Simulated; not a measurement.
# The valence band of VGe3 as photoemission sees it, part 2 of 4

Aim: the valence spectrum of VGe3 from He I to hard X-rays, and which orbitals make each feature.

DFT, PBE, plane-wave PAW, default files, scalar-relativistic (the session's first sound run).

So far, pressure (GPa): step 2 (the base run) 28.5.

The database entry behind the starting cell is an old determination (1944), so it need not match the best structure at ambient conditions.

**3. With spin–orbit coupling**

This step: DFT, PBE, plane-wave PAW, default files, with spin-orbit coupling.

Spin–orbit coupling splits and shifts levels of heavy atoms, so the bands are solved again with spinors.

Contents of input.yaml:

```yaml
crystal:
  lattice:
    - [4.768, 0.0, 0.0]
    - [0.0, 4.768, 0.0]
    - [0.0, 0.0, 4.768]
  atoms:
    - { symbol: Ge, position: [0.0, 0.5, 0.25] }
    - { symbol: Ge, position: [0.0, 0.5, 0.75] }
    - { symbol: Ge, position: [0.5, 0.25, 0.0] }
    - { symbol: Ge, position: [0.75, 0.0, 0.5] }
    - { symbol: Ge, position: [0.5, 0.75, 0.0] }
    - { symbol: Ge, position: [0.25, 0.0, 0.5] }
    - { symbol: V, position: [0.5, 0.5, 0.5], spin: 2.0, spin_axis: [0, 0, 1] }
    - { symbol: V, position: [0.0, 0.0, 0.0], spin: 2.0, spin_axis: [0, 0, 1] }
magnetization:
  noncollinear: true
  spin_orbit: true
kpoints:
  mp_grid: { grid: [8, 8, 8] }
  band_path:
    path:
      - [[0.0, 0.0, 0.0], [0.0, 0.5, 0.0], [0.5, 0.5, 0.0], [0.0, 0.0, 0.0], [0.5, 0.5, 0.5], [0.0, 0.5, 0.0]]
      - [[0.5, 0.5, 0.5], [0.5, 0.5, 0.0]]
    npoints: 15
scf:
  occupations: { method: fermi_dirac, width: 0.05 }
  n_extra_bands: 40
hamiltonian:
  xc: pbe
  pseudopotentials: { kind: paw_fr }
output:
  forces: true
  stress: true
  dos:
    projected: true
    de: 0.05
    e_range: [-30, 12]
    nscf_kmesh: { grid: [12, 12, 12] }
    method: { smearing: { sigma: 0.08, scheme: gaussian } }
  fatbands: true
```

The run is started by

```console
> dft run input.yaml --threads 4 --pin off --max-ram 12288MiB --backend cpu --events-out ev --progress --plain --runs-dir out
```

Numbers of over 12 decimals in the logs are rounded to 6 here.

Log:

```text
Warning: output.stress: scf.convergence.dr2_threshold = 1e-7 eV (the SCF's general default) is looser than the 8e-10 eV advised for a printed stress (1e-10 eV for each atom of the cell: 8). What an SCF threshold leaves in a stress goes as its square root, and in the free energy as the threshold itself, and one threshold admits the most on a small cell: [figures from the program's tests cut] Set scf.convergence.dr2_threshold to 8e-10 eV or tighter. The threshold is an SCF's pass mark: one that does not reach it within its budget of iterations ends unconverged, or closes short of it on a stop that the run arms, and scf.convergence.dr2_threshold's page says what that costs each kind of run
[...]
Crystal: 8 atoms, lattice volume = 108.395 Å³
Basis set: ecut = 420 eV, 2103 PW (Γ), exchange–correlation on 64×64×64 points (8 copies of the dense FFT grid, shifted against one another)
Bands: 150, of which v1, the nominal top of the filled ones, is band 110 counted from 1 (109 counted from 0)
Symmetry: 8 space group operations + 8 with time reversal
[...]
k-points: 75 of 512 (time reversal used)
Projection manifold: j_resolved (fully-relativistic pseudo-atomic orbitals)
[...]
Starting moments: Σ|m| = 4 μB on 2 of 8 sites
[...]
SCF iter   1: F=—  HF=-31592.516083 eV  |F-HF|=—  |Δ(HF+E_count)|=         —  Δρ=6.00e-2  dr2=6.28e0  dr2_m=8.94e-1  ethr=3.10e-3  |M|=2.67e0 ∫|m|=3.19e0 μB  |m|>n=0.0e0 m-floor=0.0e0 τ_xc=0.0e0 mc-row=0.0e0  β_m=0.30  ⟨swp⟩=5.0  Hψ=45109  notcnv=0  defer=653
[...]
spin=Noncollinear: Kerker preconditioning applied to the charge; magnetization (m_x, m_y, m_z) channels mix plain (no charge-response kernel on spin).
SCF iter   2: F=—  HF=-31592.116629 eV  |F-HF|=—  |Δ(HF+E_count)|=   3.99e-1  Δρ=5.18e-2  dr2=9.05e-1  dr2_m=6.66e-1  ethr=3.10e-3  |M|=2.68e0 ∫|m|=3.07e0 μB  |m|>n=0.0e0 m-floor=0.0e0 τ_xc=5.8e-4 mc-row=0.0e0  β_m=0.30  ⟨swp⟩=2.0  Hψ=13971  notcnv=0  defer=2014
[...]
SCF iter   7: F=—  HF=-31592.055886 eV  |F-HF|=—  |Δ(HF+E_count)|=   1.11e-2  Δρ=1.28e-2  dr2=4.55e-5  dr2_m=4.06e-2  ethr=3.30e-7  |M|=2.64e0 ∫|m|=2.97e0 μB  |m|>n=0.0e0 m-floor=0.0e0 τ_xc=1.1e-3 mc-row=0.0e0  β_m=0.30  ⟨swp⟩=2.0  Hψ=19055  notcnv=0  defer=2028
[...]
spin-set hold released at iteration 7 (site moments contracting): the magnetisation degrees of freedom join the quasi-Newton model from the next iteration; the mixer history was flushed
SCF iter   8: F=—  HF=-31592.062703 eV  |F-HF|=—  |Δ(HF+E_count)|=   6.82e-3  Δρ=9.89e-3  dr2=5.34e-5  dr2_m=2.43e-2  ethr=4.14e-8  |M|=2.64e0 ∫|m|=2.95e0 μB  |m|>n=0.0e0 m-floor=0.0e0 τ_xc=1.1e-3 mc-row=0.0e0  β_m=0.64  ⟨swp⟩=2.4  Hψ=19123  notcnv=0  defer=2026
[...]
SCF iter  15: F=-31592.072633 eV  HF=-31592.072633 eV  |F-HF|=3.32e-9  |Δ(HF+E_count)|=   5.19e-9  Δρ=1.67e-6  dr2=3.75e-9  dr2_m=3.14e-11  ethr=1.94e-11  |M|=2.61e0 ∫|m|=2.88e0 μB  |m|>n=0.0e0 m-floor=0.0e0 τ_xc=1.4e-3 mc-row=0.0e0  ⟨swp⟩=1.0  Hψ=28818  notcnv=0
SCF 1 converged in 15 iterations: F = -31592.072633 eV  dr2 = 3.75e-9
[...]
NSCF: frozen V_eff on 92 k-points
[...]
SCF converged after 15 iterations
an eigenvalue changed by more than its tolerance at an iteration that met the thresholds in force, so the SCF went on 1 time: the last check found none over its tolerance
Magnetization: |M| = 2.6123 μB,  M = (+0.0000, -0.0000, +2.6123) μB
Absolute magnetization: 2.8725 μB (∫|m|, with the PAW one-centre terms)
  site 0: m = (-0.0000, -0.0000, -0.0033) μB, |m| = 0.0033 μB  (R = 0.98 Å)
  site 1: m = (+0.0000, +0.0000, -0.0033) μB, |m| = 0.0033 μB  (R = 0.98 Å)
  site 2: m = (-0.0000, -0.0000, -0.0033) μB, |m| = 0.0033 μB  (R = 0.98 Å)
  site 3: m = (-0.0000, +0.0000, -0.0033) μB, |m| = 0.0033 μB  (R = 0.98 Å)
  site 4: m = (-0.0000, -0.0000, -0.0033) μB, |m| = 0.0033 μB  (R = 0.98 Å)
  site 5: m = (+0.0000, +0.0000, -0.0033) μB, |m| = 0.0033 μB  (R = 0.98 Å)
  site 6: m = (-0.0000, -0.0000, +1.0934) μB, |m| = 1.0934 μB  (R = 1.10 Å)
  site 7: m = (-0.0000, +0.0000, +1.0934) μB, |m| = 1.0934 μB  (R = 1.10 Å)
Free energy (F): -31592.072633 eV
[...]
Internal energy: -31592.034105 eV  (E = F + TS)
E sigma→0 (E₀):  -31592.053369 eV
Entropy (-TS):   -0.038527 eV (-4.816 meV/atom)
Fermi energy:    16.905938 eV
[...]
--- Forces (eV/Å), atoms counted from 1 ---
  atom   1  Ge     0.00000000     0.00000000     0.00000000
  atom   2  Ge     0.00000000     0.00000000     0.00000000
  atom   3  Ge    -0.00000000    -0.00025604     0.00000000
  atom   4  Ge    -0.00025604     0.00000000     0.00000000
  atom   5  Ge     0.00000000     0.00025604     0.00000000
  atom   6  Ge     0.00025604    -0.00000000     0.00000000
  atom   7  V      0.00000000     0.00000000     0.00000000
  atom   8  V      0.00000000     0.00000000     0.00000000
  max |Σ_I F_I| component: 1.39e-17 eV/Å
--- Stress (GPa, compression-positive) ---
       28.459166       0.000000       0.000000
        0.000000      28.459166       0.000000
        0.000000       0.000000      28.444473
  P = ⅓ Tr σ = 28.4543 GPa (284.543 kbar)
--- Band table (eV; the first three rows and the last of 75) ---
  k-point 0: bands = [... 106 lower, 15.9050, 15.9218, 15.9392, 16.8656, 16.8863, 16.9059, 17.5895, 17.6260, ... 36 higher]
  k-point 1: bands = [... 106 lower, 15.8177, 15.9560, 15.9890, 16.6957, 16.7473, 16.8973, 16.9380, 17.0176, ... 36 higher]
  k-point 2: bands = [... 106 lower, 16.2639, 16.2659, 16.3033, 16.3741, 16.6312, 16.7968, 17.0094, 17.0421, ... 36 higher]
  k-point 74: bands = [... 106 lower, 16.9714, 16.9714, 16.9750, 16.9750, 16.9783, 16.9783, 18.9969, 18.9969, ... 36 higher]
```

Elapsed: 7.2 min, on 4 threads of AMD EPYC 9R14 (Zen 4), shared host; peak memory 3.5 GiB; 29 min of CPU time.

This step gave:

```yaml
free_energy: -31592.0726 eV
energy_at_zero_smearing: -31592.0534 eV
smearing_term_ts: 0.03853 eV
magnetization: 2.612 μB
absolute_magnetization: 2.873 μB
symmetry_operations: 8
pressure: 28.45 GPa
dos_at_the_fermi_level: 4.969 states/eV/cell
```

Electronic bands along the path, in eV, zero at the Fermi level; # counts the bands kept:

```csv
point,#31,#32,#33,#34,#35,#36,#37,#38
Γ,-1.00,-0.99,-0.97,-0.04,-0.02,0.00,0.68,0.72
X,-0.35,-0.35,0.03,0.03,0.37,0.37,1.16,1.17
M,-0.52,-0.34,0.14,0.16,0.60,0.82,0.85,0.89
Γ,-1.00,-0.99,-0.97,-0.04,-0.02,0.00,0.68,0.72
R,0.06,0.06,0.07,0.07,0.07,0.07,2.09,2.09
X,-0.35,-0.35,0.03,0.03,0.37,0.37,1.16,1.17
jump to R,0.06,0.06,0.07,0.07,0.07,0.07,2.09,2.09
M,-0.52,-0.34,0.14,0.16,0.60,0.82,0.85,0.89
```

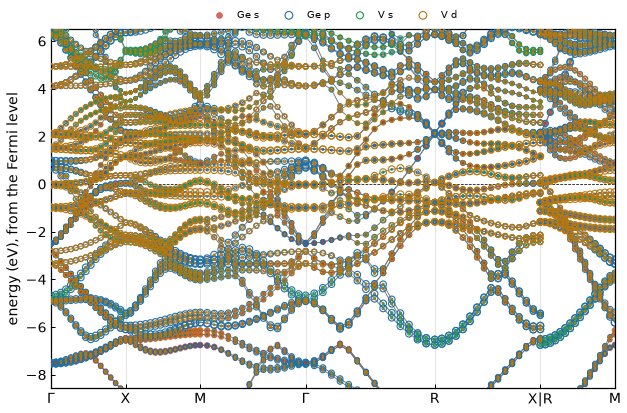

Electronic bands along the path; dots are coloured as in the legend, and their area grows with the weight.

The two runs compared:

```csv
quantity,this run,base run,difference
DOS at the Fermi level (states/eV/cell),4.9688,4.5224,0.446
```

Of the bands kept, 7 cross the Fermi level on this path (spinor bands, one electron each).

**4. Antiparallel moments**

This step: DFT, PBE, plane-wave PAW, default files, scalar-relativistic.

The spectrum can hang on the magnetic order, so an antiparallel start is tried.

input.yaml: that of step 3 with these lines changed.

```diff
@@ -12,7 +12,6 @@
     - { symbol: Ge, position: [0.25, 0.0, 0.5] }
-    - { symbol: V, position: [0.5, 0.5, 0.5], spin: 2.0, spin_axis: [0, 0, 1] }
-    - { symbol: V, position: [0.0, 0.0, 0.0], spin: 2.0, spin_axis: [0, 0, 1] }
+    - { symbol: V, position: [0.5, 0.5, 0.5], spin: 2.0 }
+    - { symbol: V, position: [0.0, 0.0, 0.0], spin: -2.0 }
 magnetization:
-  noncollinear: true
-  spin_orbit: true
+  spin_polarized: true
 kpoints:
@@ -26,6 +25,6 @@
   occupations: { method: fermi_dirac, width: 0.05 }
-  n_extra_bands: 40
+  n_extra_bands: 20
 hamiltonian:
   xc: pbe
-  pseudopotentials: { kind: paw_fr }
+  pseudopotentials: { kind: paw }
 output:
@@ -38,3 +37,2 @@
     nscf_kmesh: { grid: [12, 12, 12] }
-    method: { smearing: { sigma: 0.08, scheme: gaussian } }
   fatbands: true
```

Log:

```text
[...]
Crystal: 8 atoms, lattice volume = 108.395 Å³
Basis set: ecut = 420 eV, 2103 PW (Γ), exchange–correlation on 64×64×64 points (8 copies of the dense FFT grid, shifted against one another)
Bands: 75, of which v1, the nominal top of the filled ones, is band 55 counted from 1 (54 counted from 0)
Symmetry: 24 space group operations
[...]
k-points: 45 of 512
[...]
Starting moments: Σ|m| = 4 μB on 2 of 8 sites
Starting magnetic order: altermagnet, i-wave, bulk spin-momentum locking; spin-degenerate planes through Γ normal to [0 1 -1], [0 1 1], [1 -1 0], [1 0 -1], [1 0 1], [1 1 0] of the run's lattice
[...]
SCF iter  16: F=-31591.287419 eV  HF=-31591.287419 eV  |F-HF|=2.34e-8  |Δ(HF+E_count)|=   2.42e-9  Δρ=2.80e-6 (↑1.40e-6 ↓2.80e-6)  dr2=2.61e-8  dr2_m=6.23e-10  M=-2.621 μB ∫|m|=2.887 μB  ethr=6.38e-12  ⟨swp⟩=6.2  Hψ=29143  notcnv=0
SCF 1 converged in 16 iterations: F = -31591.287419 eV  dr2 = 2.61e-8
[...]
WARN: the starting moments were not kept: 1 of 2 ended reversed and 1 kept their direction, counting a site from 0.1 μB. The largest reversed, site 6 (counted from 0, in the order of the report's site_moments_mub), started with +2.0 μB and closes at -1.1e0 μB in its sphere. The starting moments cancel, and the net magnetisation is 2.7e0 μB in size, over 0.1 of its absolute magnetisation of 2.8e0 μB. The SCF closed on [...]
[...]
SCF converged after 16 iterations
Magnetization: -2.6210 μB (53.6895 up, 56.3105 down)
Absolute magnetization: 2.8808 μB (∫|ρ↑−ρ↓|, with the PAW one-centre terms)
[...]
Per-site moments (μB) at R_I (Å): [(0.00317668, 0.983400), (0.00317668, 0.983400), (0.00317668, 0.983400), (0.00317668, 0.983400), (0.00317668, 0.983400), (0.00317668, 0.983400), (-1.096298, 1.099475), (-1.096301, 1.099475)]
Free energy (F): -31591.287419 eV
[...]
Internal energy: -31591.248939 eV  (E = F + TS)
E sigma→0 (E₀):  -31591.268179 eV
Entropy (-TS):   -0.038480 eV (-4.810 meV/atom)
Fermi energy:    16.908761 eV
[...]
--- Forces (eV/Å), atoms counted from 1 ---
  atom   1  Ge     0.00000000     0.00000000    -0.00001029
  atom   2  Ge     0.00000000     0.00000000     0.00001029
  atom   3  Ge     0.00000000    -0.00001029     0.00000000
  atom   4  Ge     0.00001029     0.00000000     0.00000000
  atom   5  Ge    -0.00000000     0.00001029     0.00000000
  atom   6  Ge    -0.00001029     0.00000000     0.00000000
  atom   7  V      0.00000000    -0.00000000     0.00000000
  atom   8  V     -0.00000000     0.00000000     0.00000000
  max |Σ_I F_I| component: 3.70e-17 eV/Å
--- Stress (GPa, compression-positive) ---
       28.483717      -0.000000       0.000000
       -0.000000      28.483717       0.000000
        0.000000       0.000000      28.483717
  P = ⅓ Tr σ = 28.4837 GPa (284.837 kbar)
--- Band table (eV; the first three rows and the last of 90) ---
  k-point 0 ↑: bands = [... 51 lower, 14.4144, 14.4144, 16.8890, 16.8890, 16.8890, 17.8654, 17.8654, 17.8654, ... 16 higher]
  k-point 1 ↑: bands = [... 51 lower, 15.3290, 15.3290, 16.7496, 16.9207, 16.9207, 17.0242, 17.8722, 17.8722, ... 16 higher]
  k-point 2 ↑: bands = [... 51 lower, 16.2864, 16.2864, 16.3705, 16.7974, 17.0270, 17.0270, 17.9301, 17.9301, ... 16 higher]
  k-point 44 ↓: bands = [... 51 lower, 16.1318, 16.1318, 16.1318, 16.1318, 16.1318, 19.0131, 19.0131, 19.0131, ... 16 higher]
```

It took 36 s on 4 threads; peak memory 1.1 GiB; 2.4 min of CPU time.

This step gave:

- free energy: -31591.2874 eV
- energy at zero smearing: -31591.2682 eV
- smearing term TS: 0.03848 eV
- magnetization: -2.621 μB
- absolute magnetization: 2.881 μB
- site moments: 0.003177, 0.003177, 0.003177, 0.003177, 0.003177, 0.003177, -1.096, -1.096 μB
- symmetry operations: 24
- pressure: 28.48 GPa
- DOS at the Fermi level: 4.522 states/eV/cell

Electronic bands along the path, in eV, zero at the Fermi level; # counts the bands kept:

```csv
point,up #15,up #16,up #17,up #18,down #18,down #19,down #20,down #21
Γ,-2.50,-0.02,-0.02,-0.02,-0.99,0.73,0.73,0.73
X,0.03,0.03,0.37,0.37,-0.34,1.16,1.16,1.16
M,0.15,0.15,0.60,0.82,-0.34,0.85,1.74,1.86
Γ,-2.50,-0.02,-0.02,-0.02,-0.99,0.73,0.73,0.73
R,0.07,0.07,0.07,0.07,-0.78,2.10,2.10,2.10
X,0.03,0.03,0.37,0.37,-0.34,1.16,1.16,1.16
jump to R,0.07,0.07,0.07,0.07,-0.78,2.10,2.10,2.10
M,0.15,0.15,0.60,0.82,-0.34,0.85,1.74,1.86
```

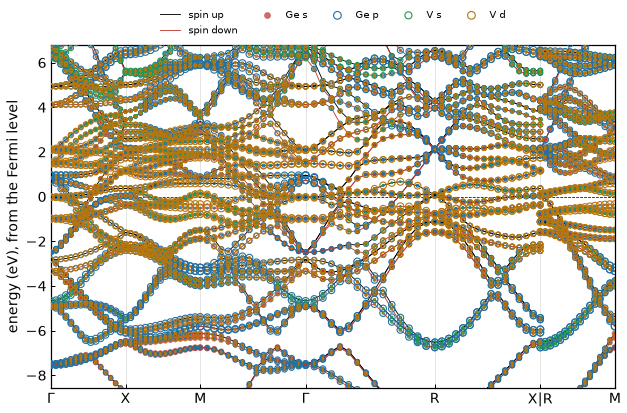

Electronic bands along the path; the two colours are the two spins; dots are coloured as in the legend, and their area grows with the weight.

Simulated valence spectra by photon energy, shown to 13 eV, since a deeper line would dwarf them at some energies; the 100 % can be that line's tail at the edge; this run's widths, added to any smearing of the DOS itself: Gaussian 0.3 eV, Lorentzian 0.1 eV plus 0.08 an eV of depth. The intensity by binding energy, zero at the Fermi level; values in % of the maximum within 13 eV:

| binding energy (eV) | 21.2 eV | 100 eV | 1486.7 eV | 2150 eV | 8047.8 eV |
| --- | --- | --- | --- | --- | --- |
| -1 | 1.73 | 2.31 | 6.23 | 5.57 | 2.90 |
| 0 | 36.6 | 33.9 | 49.0 | 50.8 | 37.4 |
| 1 | 62.3 | 60.0 | 73.3 | 75.0 | 54.8 |
| 2 | 55.0 | 44.6 | 80.1 | 84.1 | 58.4 |
| 3 | 46.8 | 27.7 | 88.7 | 95.8 | 65.1 |
| 4 | 31.9 | 16.4 | 81.1 | 90.8 | 72.0 |
| 5 | 24.7 | 11.6 | 73.5 | 83.2 | 69.0 |
| 6 | 17.5 | 7.86 | 58.2 | 65.5 | 54.1 |
| 7 | 12.0 | 8.42 | 74.8 | 90.0 | 98.0 |
| 8 | 11.0 | 7.50 | 68.7 | 81.7 | 86.5 |
| 9 | 8.54 | 6.76 | 59.5 | 69.9 | 73.2 |
| 10 | 8.15 | 7.25 | 65.7 | 77.4 | 82.6 |
| 11 | 6.42 | 7.25 | 68.5 | 80.3 | 85.2 |
| 12 | - | 6.64 | 65.2 | 75.5 | 79.4 |

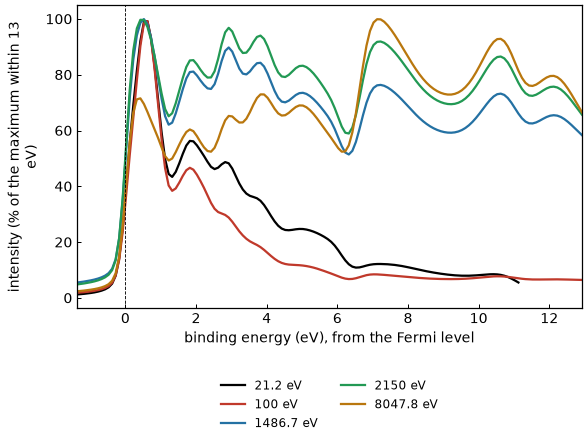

Intensity, plotted against binding energy.

Maxima picked by a test of local sharpness, so broad peaks and shoulders can be missing; peaks within 0.45 eV of a curve's cut are left out. Valence peaks, by row:

```csv
photon energy (eV),binding energy (eV),height (% of the maximum within 13 eV),main shell,its share (%)
21.2,4.95,24.73,Ge 4p,72.71
21.2,2.85,48.75,Ge 4p,54.8
21.2,1.85,56.46,V 3d,65.17
21.2,0.6,100,V 3d,82.1
100,24.9,525.6,Ge 3d,99.97
100,1.85,46.66,V 3d,92.77
100,0.6,100,V 3d,96.58
1487,24.9,2069,Ge 3d,99.95
1487,12.15,65.49,Ge 4s,57.67
1487,10.6,73.24,Ge 4s,60.19
1487,7.2,76.38,Ge 4s,61.42
1487,5,73.55,Ge 4p,53.4
1487,3.8,84.42,Ge 4p,58.56
1487,2.9,89.81,Ge 4p,65.22
1487,1.9,81.32,Ge 4p,52.83
1487,0.5,100,Ge 4p,39.15
2150,24.9,1492,Ge 3d,99.92
2150,12.1,75.74,Ge 4s,67.1
2150,10.6,86.57,Ge 4s,68.41
2150,7.2,91.95,Ge 4s,68.53
2150,5,83.27,Ge 4p,51.76
2150,3.8,94.11,Ge 4p,57.66
2150,2.95,96.82,Ge 4p,66.24
2150,1.9,85.45,Ge 4p,55.19
2150,0.45,100,Ge 4p,43.16
8048,24.9,182.6,Ge 3d,99.3
8048,12.1,79.63,Ge 4s,88.57
8048,10.6,92.95,Ge 4s,88.42
8048,7.15,100,Ge 4s,87.58
8048,4.95,69.05,Ge 4s,65.26
8048,3.85,73.11,Ge 4s,59.67
8048,2.95,65.38,Ge 4p,49.46
8048,1.85,60.41,Ge 4s,57.13
8048,0.4,71.82,Ge 4s,64.11
```

Spectra as before, but with a recipe of its own (widths, and in some runs the light), which changes peak heights and what is resolved: Gaussian 0.3 eV, Lorentzian 0.1 eV plus 0.08 times the binding energy, unpolarised light, analyser at 90°, Fermi edge at 300 K; some photon energies differ too.

Side by side:

| quantity | this run | base run | difference |
| --- | --- | --- | --- |
| DOS at the Fermi level (states/eV/cell) | 4.5223 | 4.5224 | -1.0e-4 |

No antiparallel state was reached.

(Continued in part 3 of 4.)

[Logs are printed without paths, hosts, clocks, repeated set-up lines and the standing remarks that a program may print on its own settings, such as how far it seeks lower states.]

[Hosts, paths, dates, database ids (printed as entryN), source tags and the programs' standing remarks are cut or masked in the printed files.]

[Maps of the electrostatic potential energy from the program leave out the sawtooth potential of an applied field or a dipole correction, so their vacuum need not be flat; work functions include it.]

[Peak lists hold at most the 14 tallest peaks of each spectrum; further lines can be left out.]
